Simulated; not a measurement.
# Structure of PbMoO₄

PbMoO₄ in the tetragonal space group I4₁/a, a = 5.509 Å and c = 12.313 Å. The picture shows the structure after relaxing cell and atoms with PBE.

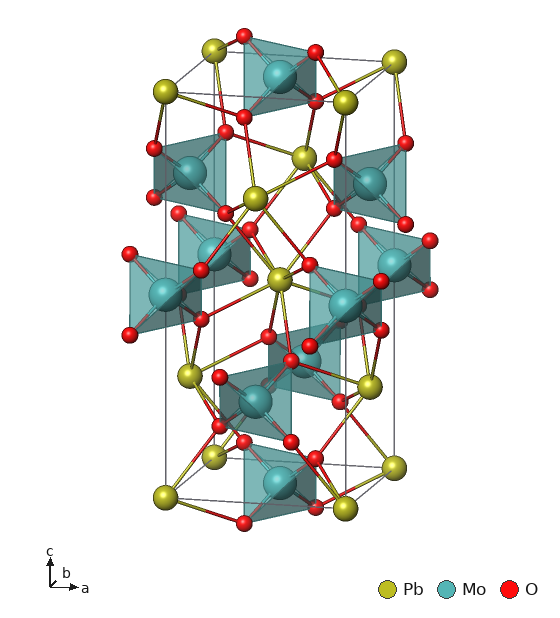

The Mo atoms sit inside the shaded polyhedra. Thin lines mark the conventional cell. Atoms beyond the cell are drawn where they complete the neighbours of those inside.

Each Pb has eight O neighbours, 2.66–2.68 Å away. Each Mo has four O neighbours, 1.79 Å away, at the corners of a tetrahedron. No two MoO₄ tetrahedra have an atom in common. Each O is bound to one Mo and two Pb. The bonds link all atoms into one three-dimensional net.

The conventional cell holds 4 formula units in 373.7 Å³, which makes a density of 6.52 g/cm³.

Run time: 10 min on 1 thread of Arm Neoverse V1, shared host (cell relaxation, PBE, MoPbO4, 12 atoms, k-mesh 6×6×5, cutoff 420 eV).
